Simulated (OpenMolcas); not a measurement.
Ni²⁺: multiconfigurational calculation

System: Ni²⁺, among 6 point charges of −1 e at 2.02 Å, trigonal antiprism (D3d), axial distortion 0.95, whose field is part of the energies.
Method: state-averaged SS-CASPT2, IPEA shift 0.25, imaginary shift 0.1 hartree, closed shells 3s 3p correlated, active space 8 electrons in the shell 3d, basis ANO-RCC-VTZP, DKH2 scalar Hamiltonian, spin-orbit coupling by RASSI with atomic mean-field integrals (OpenMolcas).

**The input**
```
&GATEWAY
Coord
1

Ni 0.0 0.0 0.0
Basis=ANO-RCC-VTZP
Group=XYZ
NoMove
AngMom=0.0 0.0 0.0
AMFI
XField
3 Angstrom 0
0.000000 1.591756 1.243669 -1.000000
1.378501 -0.795878 1.243669 -1.000000
1.378501 0.795878 -1.243669 -1.000000
&SEWARD
&RASSCF
FileOrb=start.orb
Symmetry=1
Spin=3
nActEl=8 0 0
Inactive=3 6
Ras2=5 0
CIRoot=10 10 1
SDav=10
CIMx=300
Iter=120 100
PrWF=0.3
OrbListing=Nothing
MaxOrb=0
>>> COPY $Project.JobIph JOB001
&RASSCF
FileOrb=start.orb
Symmetry=1
Spin=1
nActEl=8 0 0
Inactive=3 6
Ras2=5 0
CIRoot=15 15 1
SDav=15
CIMx=300
Iter=120 100
PrWF=0.3
OrbListing=Nothing
MaxOrb=0
>>> COPY $Project.JobIph JOB002
&RASSI
NrOfJobIphs=2 10 15
1 2 3 4 5 6 7 8 9 10
1 2 3 4 5 6 7 8 9 10 11 12 13 14 15
IphNames
JOB001
JOB002
EJob
SpinOrbit
DIPRint=1.0
SOCoupling=1000.0
Subsets=2
Property=9
'ANGMOM' 1 'ANGMOM' 2 'ANGMOM' 3 'MLTPL  1' 1 'MLTPL  1' 2 'MLTPL  1' 3
'AMFI' 1 'AMFI' 2 'AMFI' 3
SOProperty=3
'ANGMOM' 1 'ANGMOM' 2 'ANGMOM' 3
>>> COPY JOB001 $Project.JobIph
&CASPT2
Multistate=10 1 2 3 4 5 6 7 8 9 10
NoMult
Frozen=2 3
IPEA=0.25
Imaginary=0.1
MaxIter=60
WThr=0.0 0.3 0.05
PrWF=0.5
NoMix
>>> COPY JOB002 $Project.JobIph
&CASPT2
Multistate=15 1 2 3 4 5 6 7 8 9 10 11 12 13 14 15
NoMult
Frozen=2 3
IPEA=0.25
Imaginary=0.1
MaxIter=60
WThr=0.0 0.3 0.05
PrWF=0.5
NoMix
```

The file start.orb holds starting orbitals from an earlier step. A driver script formed the levels outside the program, from RASSI's spin-orbit matrix and the CASPT2 energies (for multi-state variants, the effective Hamiltonian), averaged over the components of each term or state. The log and the time are those of the CASPT2 step.

Launched with:
```bash
OMP_NUM_THREADS=1 MOLCAS_MEM=1689 MOLCAS_PROJECT=a pymolcas a.inp > a.log  # once for each step of the input, in one work folder
```

**Output (extracts)**
```
--- CASPT2 ---
Orbital specifications:
      -----------------------

      Symmetry species                           1   2
                                                ag  au
      Frozen orbitals                            2   3
      Inactive orbitals                          1   3
      Active orbitals                            5   0
      Secondary orbitals                        22  23
      Deleted orbitals                           0   0
      Number of basis functions                 30  29
Type of calculation                        SS-CASPT2
      Fock operator                              state-specific
      IPEA shift                                 0.25
      Real shift                                 0.00
      Imaginary shift                            0.10
      The input orbitals will be transformed to quasi-canonical
Reference energy:       -1521.3680204877
      E2 (Non-variational):      -0.6300752913
      Shift correction:          -0.0001179941
      E2 (Variational):          -0.6301932854
      Total energy:           -1521.9982137732
      Residual norm:              0.0000000897
      Reference weight:           0.93486
      Contributions to the CASPT2 correlation energy
      Active & Virtual Only:         -0.2698946726
      One Inactive Excited:          -0.2730243454
      Two Inactive Excited:          -0.0871562733
Reference energy:       -1521.3605626636
      E2 (Non-variational):      -0.6324249784
      Shift correction:          -0.0001226969
      E2 (Variational):          -0.6325476753
      Total energy:           -1521.9931103390
      Residual norm:              0.0000001783
      Reference weight:           0.93398
      Contributions to the CASPT2 correlation energy
      Active & Virtual Only:         -0.2713638192
      One Inactive Excited:          -0.2737719717
      Two Inactive Excited:          -0.0872891875
::    CASPT2 Root  1     Total energy:  -1521.99821377
::    CASPT2 Root  2     Total energy:  -1521.99311034
::    CASPT2 Root  3     Total energy:  -1521.99324377
::    CASPT2 Root  4     Total energy:  -1521.99208584
::    CASPT2 Root  5     Total energy:  -1521.98189477
::    CASPT2 Root  6     Total energy:  -1521.98151339
::    CASPT2 Root  7     Total energy:  -1521.98140096
::    CASPT2 Root  8     Total energy:  -1521.91904818
::    CASPT2 Root  9     Total energy:  -1521.91905376
::    CASPT2 Root 10     Total energy:  -1521.91157621
--- CASPT2 ---
Orbital specifications:
      -----------------------

      Symmetry species                           1   2
                                                ag  au
      Frozen orbitals                            2   3
      Inactive orbitals                          1   3
      Active orbitals                            5   0
      Secondary orbitals                        22  23
      Deleted orbitals                           0   0
      Number of basis functions                 30  29
Type of calculation                        SS-CASPT2
      Fock operator                              state-specific
      IPEA shift                                 0.25
      Real shift                                 0.00
      Imaginary shift                            0.10
      The input orbitals will be transformed to quasi-canonical
Reference energy:       -1521.2874899932
      E2 (Non-variational):      -0.6486938536
      Shift correction:          -0.0001259286
      E2 (Variational):          -0.6488197822
      Total energy:           -1521.9363097754
      Residual norm:              0.0000000757
      Reference weight:           0.93143
      Contributions to the CASPT2 correlation energy
      Active & Virtual Only:         -0.2797825467
      One Inactive Excited:          -0.2740969916
      Two Inactive Excited:          -0.0948143152
Reference energy:       -1521.2874899923
      E2 (Non-variational):      -0.6487930057
      Shift correction:          -0.0001260238
      E2 (Variational):          -0.6489190295
      Total energy:           -1521.9364090217
      Residual norm:              0.0000000790
      Reference weight:           0.93140
      Contributions to the CASPT2 correlation energy
      Active & Virtual Only:         -0.2798633078
      One Inactive Excited:          -0.2741011222
      Two Inactive Excited:          -0.0948285757
::    CASPT2 Root  1     Total energy:  -1521.93630978
::    CASPT2 Root  2     Total energy:  -1521.93640902
::    CASPT2 Root  3     Total energy:  -1521.93162889
::    CASPT2 Root  4     Total energy:  -1521.93150770
::    CASPT2 Root  5     Total energy:  -1521.92923026
::    CASPT2 Root  6     Total energy:  -1521.89405695
::    CASPT2 Root  7     Total energy:  -1521.89111268
::    CASPT2 Root  8     Total energy:  -1521.89109586
::    CASPT2 Root  9     Total energy:  -1521.88917271
::    CASPT2 Root 10     Total energy:  -1521.88922177
::    CASPT2 Root 11     Total energy:  -1521.89063654
::    CASPT2 Root 12     Total energy:  -1521.88911658
::    CASPT2 Root 13     Total energy:  -1521.87811915
::    CASPT2 Root 14     Total energy:  -1521.87816183
::    CASPT2 Root 15     Total energy:  -1521.75275466
```

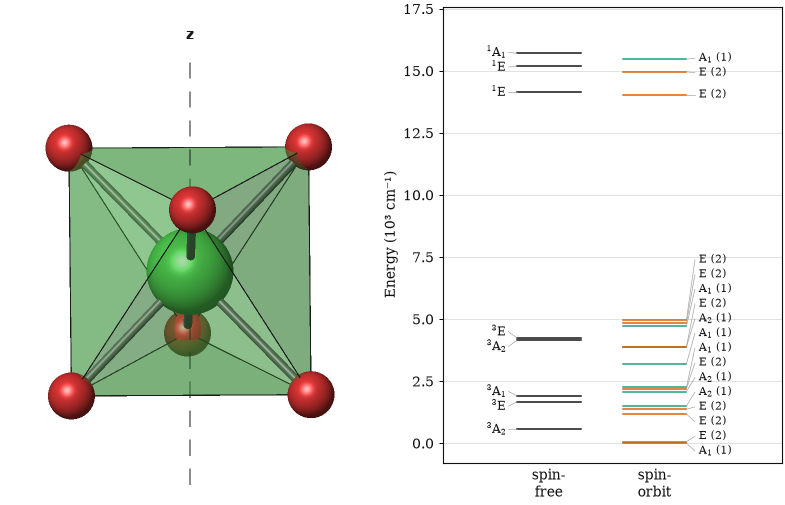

**Figure 1.** Ni²⁺ (3d⁸) among 6 point charges of −1 e at 2.02 Å, arranged as: trigonal antiprism (D3d), axial distortion 0.95, with its levels. Labels give the representation in O, Td, D4 or D3 as the site allows (double group for half-integer spin) where it could be assigned and, in brackets, the degeneracy; spin-free states, where drawn, share the zero of the spin-orbit levels. The ground level is A₁, non-degenerate, 100 % from states of spin multiplicity 3. The next level lies at 63 cm⁻¹ (E). The lowest spin-free state is ³A₂, from the free-ion F term; of the same spin there follow at 1,110 cm⁻¹ (³E), 1,340 cm⁻¹ (³A₁) and 3,580 cm⁻¹ (³A₂) above it.

**Summary**

- outcome: converged
- energy of the lowest spin-free term: −1521.99821 hartree
- energy of the lowest spin-orbit level: −1522.00079 hartree
- CASPT2 correlation energy: −0.6302 hartree
- largest spread among components of a term: 29.3 cm⁻¹
- lowest reference weight: 0.926
- hardware: 1 thread of Arm Neoverse V1, 24 GiB of memory available, shared host
- wall time: 3.3 s

**Remarks**

Caveats: point charges lack covalency, field too small at true ligand charges.
